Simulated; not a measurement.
## CdS (Greenockite, P6_3mc): optical mode 5 E2 against strain, fitted and tested on a withheld row

The database entry behind the starting cell differs from later determinations by our own check (about 0.35 % long), so it need not match the best structure at ambient conditions.

System: CdS (Greenockite, P6_3mc), 2 S and 2 Cd in the cell. From the study “CdS (Greenockite, P6_3mc): modes against biaxial strain in the (0001) plane, that of a and b”.

Method: DFT LDA, scalar-relativistic, plane waves, PAW; PAW set soft_1. Settings shared by all rows: cutoff 420 eV. With the field response the log warns that the k mesh is coarse for the force constants too, so the frequencies are to be taken as unconverged. These are harmonic frequencies at zero temperature: anharmonic shifts, linewidths and thermal expansion are left out. The PAW files were made for PBE; the program adapts parts of them to the functional of the run, but their partial waves stay those of PBE, an approximation that was not tested in this session. Only the zone centre was solved, so an instability at another wavevector cannot show here.

Without the LO-TO term; optical modes are counted from below at rest and tracked from member to member by their patterns, and modes that stay within 0.3 cm⁻¹ of each other stand once; labels, where given, are those at rest; the edges not held and the atoms are relaxed in each cell.

The table, with one value held back:

```csv
strain (%),optical mode 5 E2 (cm⁻¹)
-4,?
-3,268.33
-2,266.47
-1,263.92
0,260.66
1,256.73
2,252.19
3,247.13
4,241.67
```

**Question.** Choose a law, fit it, and give the withheld optical mode 5 E2 (strain = -4 %).

**Law.** A mode that keeps its pattern shifts smoothly with strain, linearly at first; a cubic holds the slope and its change. In symbols, ω = c0 + c1 x + c2 x² + c3 x³, x in %, with optical mode 5 E2 in cm⁻¹.

**Fit.** Least squares on 8 rows gives c0 = 260.64, c1 = -3.6164, c2 = -0.32269 and c3 = 0.010051.

```csv
strain (%),computed,fit,computed − fit
-3,268.33,268.314,0.016
-2,266.47,266.502,-0.032
-1,263.92,263.924,-0.004
0,260.66,260.640,0.020
1,256.73,256.711,0.019
2,252.19,252.197,-0.007
3,247.13,247.158,-0.028
4,241.67,241.655,0.015
```

At zero strain the mode shifts by -3.62 cm⁻¹, or -1.39 %, for each percent of strain.

**Prediction.** At strain = -4 % the law predicts 269.299 cm⁻¹. The computed value is 269.49 cm⁻¹, 0.191 above the prediction (0.1 % of it). The row lies beyond the fitted rows, so this is an extrapolation. The miss is 9.7 times the rms residual of the fit, 0.020.

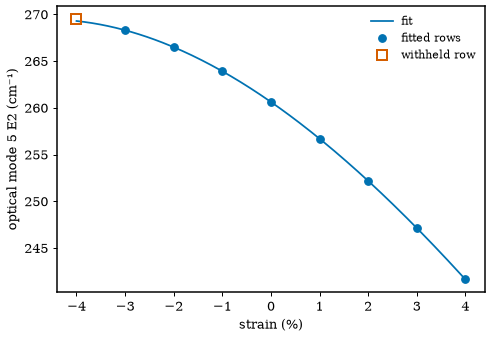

The rows, the fitted law and the withheld row.

Wall times in the study that this comes from, which may hold more runs than are used here (LDA, CdS, 4 atoms, cutoff 420 eV), all on 8 threads of Arm Neoverse N1, shared host:

| run | k-mesh | runs | wall time |
| --- | --- | --- | --- |
| cell relaxation | 9×9×4 | 1 | 13 s |
| cell relaxation | 15×15×8 | 9 | 19 to 45 s each |
| DFPT phonons | 15×15×8 | 9 | 6 to 6.7 min each |

[Logs are printed without paths, hosts, clocks, repeated set-up lines and the standing remarks that a program may print on its own settings, such as how far it seeks lower states.]

[Hosts, paths, dates, database ids (printed as entryN), source tags and the programs' standing remarks are cut or masked in the printed files.]
